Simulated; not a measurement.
# Geometry relaxation, with input and output: MnF₂ (part 1 of 2)

System: MnF₂ (P4₂/mnm, 6 atoms in the cell).
Method: DFT PBE, scalar-relativistic, plane waves, PAW, spin-polarised.

The structure derives from an entry of the Crystallography Open Database. Figures and captions count atoms from 1; the log counts them from 0 in places.

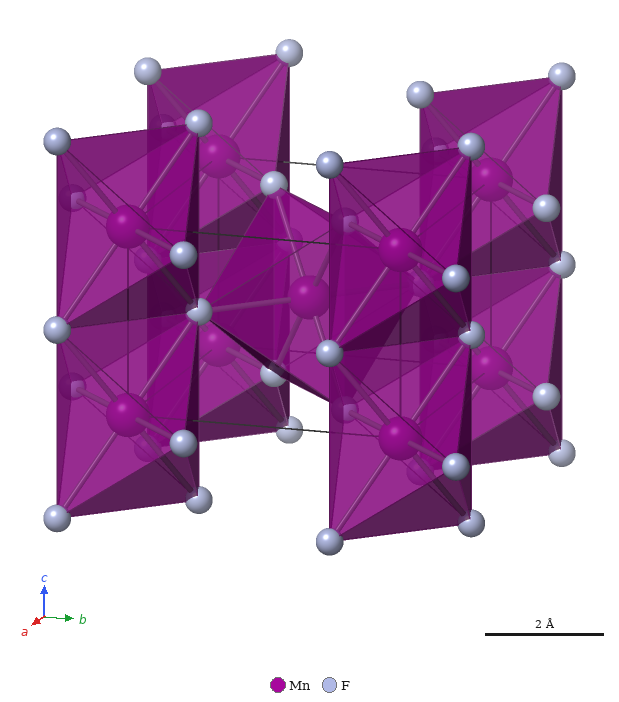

**Figure 1.** The structure as given in the input (polyhedral view of the cell of the calculation, seen slightly off an axis; polyhedra are completed across the faces of the cell). An atom can appear more than once, as a periodic image.

## Input
```yaml
crystal:
  lattice:
    - [4.8895908166, 0.0, 0.0]
    - [0.0, 4.8895908166, 0.0]
    - [0.0, 0.0, 3.3208964263]
  atoms:
    - { symbol: Mn, position: [0.0, 0.0, 0.0], spin: 5.0 }
    - { symbol: Mn, position: [0.5, 0.5, 0.5], spin: 5.0 }
    - { symbol: F, position: [0.305, 0.305, 0.0] }
    - { symbol: F, position: [0.195, 0.805, 0.5] }
    - { symbol: F, position: [0.695, 0.695, 0.0] }
    - { symbol: F, position: [0.805, 0.195, 0.5] }
basis:
  ecutwfc: 420
  ecutrho_ratio: 4
kpoints:
  mp_grid: { grid: [4, 4, 6] }
hamiltonian:
  xc: pbe
scf:
  occupations: { method: gaussian, width: 0.05 }
output:
  forces: true
  stress: true
  eigenvalues: true
  populations: true
magnetization:
  spin_polarized: true
relax:
  f_tol: 0.03
  max_steps: 60
  cell: { stress_tol: 0.3 }
```

Command:
```bash
dft run input.yaml --threads 4 --pin off --max-ram 7168MiB --backend cpu --events-out ev --progress --plain --runs-dir out
```

## What the program printed
```
Engine: dft, aarch64-unknown-linux-gnu
Pseudopotentials: kind: paw
Pseudopotential: Mn, paw, valence charge 15, recommended cutoff 420 eV (normal), Mn.paw
Pseudopotential: F, paw, valence charge 7, recommended cutoff 420 eV (normal), F.paw
Functional definition: PBE
  parameter kappa = 0.804
  parameter beta = 0.06672455060314922
  exchange = pbe_x(kappa = kappa, mu = beta*pi^2/3)
  correlation = pbe_c(beta = beta)
Crystal: 6 atoms, lattice volume = 79.396 Å³
Basis set: ecut = 420 eV, 1543 PW (Γ), exchange–correlation on 72×72×48 points (8 copies of the dense FFT grid, shifted against one another)
Bands: 41, of which v1, the nominal top of the filled ones, is band 29 counted from 1 (28 counted from 0)
Symmetry: 16 space group operations
Space group: P42/mnm (ITA 136), of the structure as read, at distance tolerance 4.3e-5 Å
Magnetic group: BNS 136.495 (UNI 1155), of the structure as read, at distance tolerance 4.3e-5 Å
k-points: 24 of 96
Non-local potential: Mn, projectors of the file, l = 0: 3, l = 1: 2, l = 2: 3, l = 3: 1
Non-local potential: F, projectors of the file, l = 0: 2, l = 1: 2, l = 2: 1
PAW form: soft (Blöchl's): semilocal exchange-correlation on the pseudo side does not see the compensation charge
PAW one-centre angular grid: Mn, 590 points (default); XC on 64 Gauss nodes
PAW one-centre angular grid: F, 110 points (default); XC on 64 Gauss nodes
Initial density: superposition of atomic densities (chi_scale 0.1, normalization cell, long waves kept (reshape's long-wave potential 0.02 eV rms))
Starting moments: Σ|m| = 10 μB on 2 of 6 sites
Initial wavefunctions: pseudopotential atomic-orbital guess
Functional: x = pbe(κ = 0.804, μ = 0.2195149727645171), c = pbe(β = 0.06672455060314922)
SCF iter   1: F=—  HF=-11045.544123 eV  |F-HF|=—  |Δ(HF+E_count)|=         —  Δρ=1.75e-1 (↑1.40e-1 ↓1.75e-1)  dr2=6.73e1  dr2_m=8.89e-1  M=9.966 μB ∫|m|=9.966 μB  β_m=0.30  ethr=3.10e-3  ⟨swp⟩=5.9  Hψ=7285  notcnv=0  defer=4
Mixer restart at iter 1: flushing history
preconditioner: auto → Kerker (q_TF=auto, 2.589 Å⁻¹)  [metal: Δε(μ)=0.027 eV  Ē_g=12.831 eV  σ=0.050 eV  W_gap=0.30  n_scr=22 (ndim 8)  ℏωp=27.0 eV  f_vac=0.064  D(μ)=1.20/eV (n_scr^D=4)]
spin=Collinear: Kerker preconditioning applied to the charge; magnetization (m = ρ↑ − ρ↓) channel mixes plain (no charge-response kernel on spin).
SCF iter   2: F=—  HF=-11036.927829 eV  |F-HF|=—  |Δ(HF+E_count)|=    8.62e0  Δρ=6.26e-2 (↑6.26e-2 ↓4.52e-2)  dr2=1.03e1  dr2_m=1.92e-1  M=10.000 μB ∫|m|=10.000 μB  β_m=0.37  ethr=3.10e-3  ⟨swp⟩=3.2  Hψ=4484  notcnv=0  defer=218
preconditioner: auto → Resta (q_TF=auto, 2.589 Å⁻¹)  ε∞=4.9  [insulator: Δε(μ)=1.202 eV  Ē_g=13.672 eV  σ=0.050 eV  W_gap=1.00  n_scr=22 (ndim 8)  ℏωp=27.0 eV  f_vac=0.059  D(μ)=0.00/eV (n_scr^D=0)  ε∞_Penn≈4.9]
spin=Collinear: Resta preconditioning applied to the charge; magnetization (m = ρ↑ − ρ↓) channel mixes plain (no charge-response kernel on spin).
SCF iter   3: F=—  HF=-11034.656033 eV  |F-HF|=—  |Δ(HF+E_count)|=    2.27e0  Δρ=2.42e-2 (↑2.42e-2 ↓1.80e-2)  dr2=2.02e0  dr2_m=1.47e-2  M=10.000 μB ∫|m|=10.001 μB  β_m=0.59  ethr=3.10e-3  ⟨swp⟩=2.9  Hψ=4274  notcnv=0  defer=213
SCF iter   4: F=—  HF=-11033.906385 eV  |F-HF|=—  |Δ(HF+E_count)|=   7.50e-1  Δρ=1.07e-2 (↑1.07e-2 ↓9.36e-3)  dr2=1.67e-1  dr2_m=6.96e-3  M=10.000 μB ∫|m|=10.002 μB  β_m=0.73  ethr=3.10e-3  ⟨swp⟩=2.6  Hψ=3587  notcnv=0  defer=195
SCF iter   5: F=—  HF=-11033.957319 eV  |F-HF|=—  |Δ(HF+E_count)|=         —  Δρ=3.80e-3 (↑2.83e-3 ↓3.80e-3)  dr2=2.03e-2  dr2_m=1.76e-3  M=10.000 μB ∫|m|=10.002 μB  β_m=0.73  ethr=2.88e-4  ⟨swp⟩=3.2  Hψ=3770  notcnv=0  defer=194
Mixer restart at iter 5: flushing history
SCF iter   6: F=—  HF=-11033.966366 eV  |F-HF|=—  |Δ(HF+E_count)|=   9.05e-3  Δρ=1.41e-3 (↑1.41e-3 ↓1.37e-3)  dr2=4.32e-3  dr2_m=7.81e-4  M=10.000 μB ∫|m|=10.001 μB  β_m=0.86  ethr=3.49e-5  ⟨swp⟩=2.7  Hψ=3641  notcnv=0  defer=192
SCF iter   7: F=—  HF=-11033.969487 eV  |F-HF|=—  |Δ(HF+E_count)|=   3.12e-3  Δρ=1.17e-3 (↑1.17e-3 ↓6.88e-4)  dr2=1.81e-3  dr2_m=1.01e-4  M=10.000 μB ∫|m|=10.001 μB  β_m=0.79  ethr=7.45e-6  ⟨swp⟩=2.1  Hψ=3468  notcnv=0  defer=192
SCF iter   8: F=—  HF=-11033.969624 eV  |F-HF|=—  |Δ(HF+E_count)|=   1.37e-4  Δρ=2.15e-4 (↑1.65e-4 ↓2.15e-4)  dr2=1.41e-4  dr2_m=1.76e-6  M=10.000 μB ∫|m|=10.001 μB  β_m=0.89  ethr=3.12e-6  ⟨swp⟩=2.0  Hψ=3590  notcnv=0  defer=192
SCF iter   9: F=—  HF=-11033.969808 eV  |F-HF|=—  |Δ(HF+E_count)|=   1.84e-4  Δρ=1.25e-4 (↑1.25e-4 ↓1.09e-4)  dr2=2.31e-5  dr2_m=2.85e-7  M=10.000 μB ∫|m|=10.001 μB  β_m=0.81  ethr=2.44e-7  ⟨swp⟩=2.0  Hψ=2835  notcnv=0  defer=192
SCF iter  10: F=—  HF=-11033.969786 eV  |F-HF|=—  |Δ(HF+E_count)|=   2.19e-5  Δρ=4.22e-5 (↑4.22e-5 ↓1.77e-5)  dr2=1.40e-6  dr2_m=2.41e-7  M=10.000 μB ∫|m|=10.001 μB  β_m=0.88  ethr=3.98e-8  ⟨swp⟩=2.0  Hψ=2784  notcnv=0  defer=192
SCF iter  11: F=—  HF=-11033.969787 eV  |F-HF|=—  |Δ(HF+E_count)|=   8.06e-7  Δρ=5.87e-6 (↑5.87e-6 ↓4.48e-6)  dr2=9.23e-8  dr2_m=1.57e-9  M=10.000 μB ∫|m|=10.001 μB  β_m=0.94  ethr=2.42e-9  ⟨swp⟩=2.0  Hψ=3131  notcnv=0  defer=192
SCF iter  12: F=-11033.969787 eV  HF=-11033.969787 eV  |F-HF|=1.21e-8  |Δ(HF+E_count)|=   1.56e-7  Δρ=2.30e-6 (↑2.30e-6 ↓1.64e-6)  dr2=9.76e-9  dr2_m=3.51e-10  M=10.000 μB ∫|m|=10.001 μB  ethr=1.59e-10  ⟨swp⟩=8.2  Hψ=8502  notcnv=0
SCF 1 converged in 12 iterations: F = -11033.969787 eV  dr2 = 9.76e-9
  greatest PAW one-centre occupation: 1.005 electrons in one spin orbital (limit 2), on the Mn atom at site 1 (counted from 0), in its partial waves of l = 1
relax step   1: F+E_penalty+E_count = -11033.96978727 eV  Δ(F+E_penalty+E_count) = +0.000e0 eV  max|allowed force component| = 1.221e-2 eV/Å  Δτ_max = 0.0000 Å  P = +2.722 GPa  Ω = 79.396 Å³  (12 SCF iters, dr2 threshold 1.00e-7 eV, accepted)
Crystal: 6 atoms, lattice volume = 80.774 Å³
Basis set: ecut = 420 eV, 1591 PW (Γ), exchange–correlation on 72×72×48 points (8 copies of the dense FFT grid, shifted against one another)
Initial density: handed on by an earlier stage of this run
Starting moments: Σ|m| = 10 μB on 2 of 6 sites; this step starts from the density that it was given
Initial wavefunctions: those handed on with the density
iter 1 solved again at ethr=1.19e-5 eV; its pass at ethr=3.10e-3 eV (dr2=6.88e-3 eV) is discarded
SCF iter   1: F=—  HF=-11033.979577 eV  |F-HF|=—  |Δ(HF+E_count)|=         —  Δρ=1.52e-3 (↑1.52e-3 ↓1.20e-3)  dr2=6.90e-3  dr2_m=2.08e-4  M=10.000 μB ∫|m|=10.001 μB  β_m=0.65  ethr=1.19e-5  ⟨swp⟩=1.8  Hψ=8541  notcnv=0
preconditioner: auto → Resta (q_TF=auto, 2.582 Å⁻¹)  ε∞=4.4  [insulator: Δε(μ)=1.166 eV  Ē_g=14.419 eV  σ=0.050 eV  W_gap=1.00  n_scr=22 (ndim 8)  ℏωp=26.8 eV  f_vac=0.172  D(μ)=0.00/eV (n_scr^D=0)  ε∞_Penn≈4.4]
spin=Collinear: Resta preconditioning applied to the charge; magnetization (m = ρ↑ − ρ↓) channel mixes plain (no charge-response kernel on spin).
SCF iter   2: F=—  HF=-11033.980184 eV  |F-HF|=—  |Δ(HF+E_count)|=   6.08e-4  Δρ=9.96e-4 (↑9.96e-4 ↓6.15e-4)  dr2=9.16e-4  dr2_m=1.90e-4  M=10.000 μB ∫|m|=10.001 μB  β_m=0.48  ethr=1.19e-5  ⟨swp⟩=2.0  Hψ=3824  notcnv=0
SCF iter   3: F=—  HF=-11033.980070 eV  |F-HF|=—  |Δ(HF+E_count)|=   1.14e-4  Δρ=4.45e-4 (↑4.45e-4 ↓4.01e-4)  dr2=4.92e-4  dr2_m=4.84e-5  M=10.000 μB ∫|m|=10.001 μB  β_m=0.74  ethr=1.58e-6  ⟨swp⟩=2.2  Hψ=2716  notcnv=0
SCF iter   4: F=—  HF=-11033.980073 eV  |F-HF|=—  |Δ(HF+E_count)|=   2.66e-6  Δρ=2.39e-4 (↑2.39e-4 ↓1.64e-4)  dr2=8.83e-5  dr2_m=7.92e-6  M=10.000 μB ∫|m|=10.001 μB  β_m=0.81  ethr=8.48e-7  ⟨swp⟩=1.5  Hψ=2208  notcnv=0
SCF iter   5: F=—  HF=-11033.980072 eV  |F-HF|=—  |Δ(HF+E_count)|=   1.19e-6  Δρ=4.30e-5 (↑4.30e-5 ↓3.69e-5)  dr2=6.89e-6  dr2_m=2.23e-7  M=10.000 μB ∫|m|=10.001 μB  β_m=0.90  ethr=1.52e-7  ⟨swp⟩=2.5  Hψ=3003  notcnv=0
SCF iter   6: F=—  HF=-11033.980074 eV  |F-HF|=—  |Δ(HF+E_count)|=   1.78e-6  Δρ=1.19e-5 (↑1.19e-5 ↓1.12e-5)  dr2=4.17e-7  dr2_m=1.14e-9  M=10.000 μB ∫|m|=10.001 μB  β_m=0.83  ethr=1.19e-8  ⟨swp⟩=2.3  Hψ=2790  notcnv=0
SCF iter   7: F=-11033.980074 eV  HF=-11033.980074 eV  |F-HF|=1.89e-8  |Δ(HF+E_count)|=   8.56e-8  Δρ=3.89e-6 (↑3.11e-6 ↓3.89e-6)  dr2=2.58e-8  dr2_m=1.26e-9  M=10.000 μB ∫|m|=10.001 μB  ethr=7.19e-10  ⟨swp⟩=2.0  Hψ=5830  notcnv=0
SCF 2 converged in 7 iterations: F = -11033.980074 eV  dr2 = 2.58e-8
relax step   2: F+E_penalty+E_count = -11033.98007381 eV  Δ(F+E_penalty+E_count) = -1.029e-2 eV  max|allowed force component| = 5.330e-3 eV/Å  Δτ_max = 0.0017 Å  P = +0.939 GPa  Ω = 80.774 Å³  energy of the carried Pulay correction = -5.322e-3 eV  (7 SCF iters, dr2 threshold 6.00e-7 eV, accepted)
Crystal: 6 atoms, lattice volume = 81.525 Å³
Basis set: ecut = 420 eV, 1599 PW (Γ), exchange–correlation on 72×72×48 points (8 copies of the dense FFT grid, shifted against one another)
iter 1 solved again at ethr=3.10e-6 eV; its pass at ethr=3.10e-3 eV (dr2=1.80e-3 eV) is discarded
SCF iter   1: F=—  HF=-11033.979425 eV  |F-HF|=—  |Δ(HF+E_count)|=         —  Δρ=8.09e-4 (↑8.09e-4 ↓6.37e-4)  dr2=1.99e-3  dr2_m=5.83e-5  M=10.000 μB ∫|m|=10.001 μB  β_m=0.65  ethr=3.10e-6  ⟨swp⟩=2.0  Hψ=8259  notcnv=0
preconditioner: auto → Resta (q_TF=auto, 2.578 Å⁻¹)  ε∞=4.5  [insulator: Δε(μ)=1.176 eV  Ē_g=14.344 eV  σ=0.050 eV  W_gap=1.00  n_scr=22 (ndim 8)  ℏωp=26.7 eV  f_vac=0.172  D(μ)=0.00/eV (n_scr^D=0)  ε∞_Penn≈4.5]
spin=Collinear: Resta preconditioning applied to the charge; magnetization (m = ρ↑ − ρ↓) channel mixes plain (no charge-response kernel on spin).
SCF iter   2: F=—  HF=-11033.979597 eV  |F-HF|=—  |Δ(HF+E_count)|=   1.72e-4  Δρ=5.44e-4 (↑5.44e-4 ↓3.25e-4)  dr2=2.68e-4  dr2_m=5.02e-5  M=10.000 μB ∫|m|=10.001 μB  β_m=0.47  ethr=3.10e-6  ⟨swp⟩=2.0  Hψ=3570  notcnv=0
SCF iter   3: F=—  HF=-11033.979521 eV  |F-HF|=—  |Δ(HF+E_count)|=   7.51e-5  Δρ=2.27e-4 (↑2.27e-4 ↓2.20e-4)  dr2=1.48e-4  dr2_m=1.37e-5  M=10.000 μB ∫|m|=10.001 μB  β_m=0.73  ethr=4.61e-7  ⟨swp⟩=2.0  Hψ=2736  notcnv=0
SCF iter   4: F=—  HF=-11033.979516 eV  |F-HF|=—  |Δ(HF+E_count)|=   5.34e-6  Δρ=1.49e-4 (↑1.49e-4 ↓1.21e-4)  dr2=3.85e-5  dr2_m=1.30e-6  M=10.000 μB ∫|m|=10.001 μB  β_m=0.68  ethr=2.56e-7  ⟨swp⟩=1.5  Hψ=2227  notcnv=0
SCF iter   5: F=—  HF=-11033.979508 eV  |F-HF|=—  |Δ(HF+E_count)|=   8.43e-6  Δρ=3.79e-5 (↑3.79e-5 ↓2.34e-5)  dr2=2.67e-6  dr2_m=9.29e-8  M=10.000 μB ∫|m|=10.001 μB  β_m=0.75  ethr=6.64e-8  ⟨swp⟩=2.1  Hψ=2729  notcnv=0
SCF iter   6: F=-11033.979508 eV  HF=-11033.979508 eV  |F-HF|=2.00e-7  |Δ(HF+E_count)|=   4.97e-7  Δρ=8.35e-6 (↑8.35e-6 ↓7.12e-6)  dr2=2.73e-7  dr2_m=1.29e-8  M=10.000 μB ∫|m|=10.001 μB  ethr=1.03e-9  ⟨swp⟩=2.3  Hψ=6540  notcnv=0
SCF 3 converged in 6 iterations: F = -11033.979508 eV  dr2 = 2.73e-7
relax step   3: F+E_penalty+E_count = -11033.97950836 eV  Δ(F+E_penalty+E_count) = +5.654e-4 eV  max|allowed force component| = 8.658e-3 eV/Å  Δτ_max = 0.0007 Å  P = +0.026 GPa  Ω = 81.525 Å³  energy of the carried Pulay correction = -8.183e-3 eV  (6 SCF iters, dr2 threshold 6.00e-7 eV, accepted)
Initial wavefunctions: pseudopotential atomic-orbital guess (no wavefunctions were taken with the density)
iter 1 solved again at ethr=1.64e-7 eV; its pass at ethr=3.10e-3 eV (dr2=9.50e-5 eV) is discarded
SCF iter   1: F=—  HF=-11033.988838 eV  |F-HF|=—  |Δ(HF+E_count)|=         —  Δρ=1.61e-4 (↑1.61e-4 ↓1.48e-4)  dr2=1.06e-5  dr2_m=2.39e-7  M=10.000 μB ∫|m|=10.001 μB  β_m=0.65  ethr=1.64e-7  ⟨swp⟩=3.0  Hψ=12206  notcnv=0
preconditioner: auto → Resta (q_TF=auto, 2.578 Å⁻¹)  ε∞=4.5  [insulator: Δε(μ)=1.169 eV  Ē_g=14.334 eV  σ=0.050 eV  W_gap=1.00  n_scr=22 (ndim 8)  ℏωp=26.7 eV  f_vac=0.171  D(μ)=0.00/eV (n_scr^D=0)  ε∞_Penn≈4.5]
spin=Collinear: Resta preconditioning applied to the charge; magnetization (m = ρ↑ − ρ↓) channel mixes plain (no charge-response kernel on spin).
SCF iter   2: F=—  HF=-11033.988926 eV  |F-HF|=—  |Δ(HF+E_count)|=   8.83e-5  Δρ=5.58e-5 (↑5.58e-5 ↓5.55e-5)  dr2=4.02e-6  dr2_m=6.60e-8  M=10.000 μB ∫|m|=10.001 μB  β_m=0.50  ethr=1.83e-8  ⟨swp⟩=2.0  Hψ=2976  notcnv=0
SCF iter   3: F=—  HF=-11033.988935 eV  |F-HF|=—  |Δ(HF+E_count)|=   9.40e-6  Δρ=2.86e-5 (↑2.86e-5 ↓2.73e-5)  dr2=3.81e-7  dr2_m=9.83e-9  M=10.000 μB ∫|m|=10.001 μB  β_m=0.60  ethr=6.92e-9  ⟨swp⟩=2.5  Hψ=2796  notcnv=0
SCF iter   4: F=—  HF=-11033.988939 eV  |F-HF|=—  |Δ(HF+E_count)|=   4.02e-6  Δρ=3.11e-6 (↑1.97e-6 ↓3.11e-6)  dr2=1.84e-8  dr2_m=2.25e-9  M=10.000 μB ∫|m|=10.001 μB  β_m=0.80  ethr=6.58e-10  ⟨swp⟩=2.5  Hψ=3169  notcnv=0
SCF iter   5: F=—  HF=-11033.988939 eV  |F-HF|=—  |Δ(HF+E_count)|=   8.66e-8  Δρ=1.47e-6 (↑1.23e-6 ↓1.47e-6)  dr2=7.71e-9  dr2_m=3.19e-10  M=10.000 μB ∫|m|=10.001 μB  β_m=0.90  ethr=3.18e-11  ⟨swp⟩=2.2  Hψ=3051  notcnv=0
SCF iter   6: F=—  HF=-11033.988939 eV  |F-HF|=—  |Δ(HF+E_count)|=  9.97e-10  Δρ=8.76e-7 (↑8.76e-7 ↓7.53e-7)  dr2=1.17e-9  dr2_m=4.90e-11  M=10.000 μB ∫|m|=10.001 μB  β_m=0.95  ethr=1.33e-11  ⟨swp⟩=2.0  Hψ=3208  notcnv=0
SCF iter   7: F=-11033.988939 eV  HF=-11033.988939 eV  |F-HF|=1.24e-10  |Δ(HF+E_count)|=   1.66e-9  Δρ=3.88e-7 (↑1.99e-7 ↓3.88e-7)  dr2=2.04e-10  dr2_m=1.49e-11  M=10.000 μB ∫|m|=10.001 μB  ethr=2.01e-12  ⟨swp⟩=2.0  Hψ=5584  notcnv=0
SCF 4 converged in 7 iterations: F = -11033.988939 eV  dr2 = 2.04e-10
relax step   4: F+E_penalty+E_count = -11033.98893939 eV  Δ(F+E_penalty+E_count) = -9.431e-3 eV  max|allowed force component| = 8.847e-3 eV/Å  Δτ_max = 0.0000 Å  P = +0.266 GPa  Ω = 81.525 Å³  stress off target by 3.16e-1 GPa  SCF on the basis re-selected at this cell (its energy is not comparable with the rows above)  (7 SCF iters)
basis re-selected at this cell: Δ(F+E_penalty+E_count) = -9.431e-3 eV, ΔP = +0.241 GPa vs the last step (what re-selecting the basis moved, of the pressure what is left beyond the Pulay correction that the steps carried, after the strain that the cell walked since its last selection, with what the two solves' SCF thresholds leave and, on support functions, any second-order correction that the steps lacked; it is no measure of the basis error at this ecutwfc). This SCF's stress stands 3.16e-1 GPa from its target on what of the cell is left free (relax.cell.stress_tol is 3.00e-1 GPa) and its largest allowed force component is 8.85e-3 eV/Å (relax.f_tol is 3.00e-2 eV/Å): not within both, so this SCF does not close the relaxation
Crystal: 6 atoms, lattice volume = 81.781 Å³
iter 1 solved again at ethr=4.29e-7 eV; its pass at ethr=3.10e-3 eV (dr2=2.49e-4 eV) is discarded
SCF iter   1: F=—  HF=-11033.988272 eV  |F-HF|=—  |Δ(HF+E_count)|=         —  Δρ=3.22e-4 (↑3.09e-4 ↓3.22e-4)  dr2=2.55e-4  dr2_m=1.05e-5  M=10.000 μB ∫|m|=10.001 μB  β_m=0.65  ethr=4.29e-7  ⟨swp⟩=2.1  Hψ=8300  notcnv=0
preconditioner: auto → Resta (q_TF=auto, 2.576 Å⁻¹)  ε∞=4.5  [insulator: Δε(μ)=1.184 eV  Ē_g=14.318 eV  σ=0.050 eV  W_gap=1.00  n_scr=22 (ndim 8)  ℏωp=26.6 eV  f_vac=0.171  D(μ)=0.00/eV (n_scr^D=0)  ε∞_Penn≈4.5]
spin=Collinear: Resta preconditioning applied to the charge; magnetization (m = ρ↑ − ρ↓) channel mixes plain (no charge-response kernel on spin).
SCF iter   2: F=—  HF=-11033.988281 eV  |F-HF|=—  |Δ(HF+E_count)|=   8.30e-6  Δρ=1.93e-4 (↑1.93e-4 ↓1.40e-4)  dr2=3.31e-5  dr2_m=6.24e-6  M=10.000 μB ∫|m|=10.001 μB  β_m=0.48  ethr=4.29e-7  ⟨swp⟩=2.3  Hψ=3293  notcnv=0
SCF iter   3: F=—  HF=-11033.988272 eV  |F-HF|=—  |Δ(HF+E_count)|=   8.83e-6  Δρ=8.44e-5 (↑7.71e-5 ↓8.44e-5)  dr2=1.54e-5  dr2_m=1.59e-6  M=10.000 μB ∫|m|=10.001 μB  β_m=0.68  ethr=5.72e-8  ⟨swp⟩=2.0  Hψ=2736  notcnv=0
SCF iter   4: F=—  HF=-11033.988271 eV  |F-HF|=—  |Δ(HF+E_count)|=   1.12e-6  Δρ=3.24e-5 (↑3.24e-5 ↓2.10e-5)  dr2=1.73e-6  dr2_m=7.76e-8  M=10.000 μB ∫|m|=10.001 μB  β_m=0.75  ethr=2.65e-8  ⟨swp⟩=2.0  Hψ=2476  notcnv=0
SCF iter   5: F=-11033.988271 eV  HF=-11033.988271 eV  |F-HF|=6.22e-8  |Δ(HF+E_count)|=   6.83e-8  Δρ=1.21e-5 (↑1.21e-5 ↓8.08e-6)  dr2=2.10e-7  dr2_m=5.73e-9  M=10.000 μB ∫|m|=10.001 μB  ethr=4.30e-10  ⟨swp⟩=3.0  Hψ=6999  notcnv=0
SCF 5 converged in 5 iterations: F = -11033.988271 eV  dr2 = 2.10e-7
```

Time and hardware: a run of the PBE cell relaxation behind this (6 atoms in its input) took 14 s on 4 threads of Arm Neoverse V2, with a peak memory of 0.47 GiB. The host was shared with other jobs. The program was a development build.
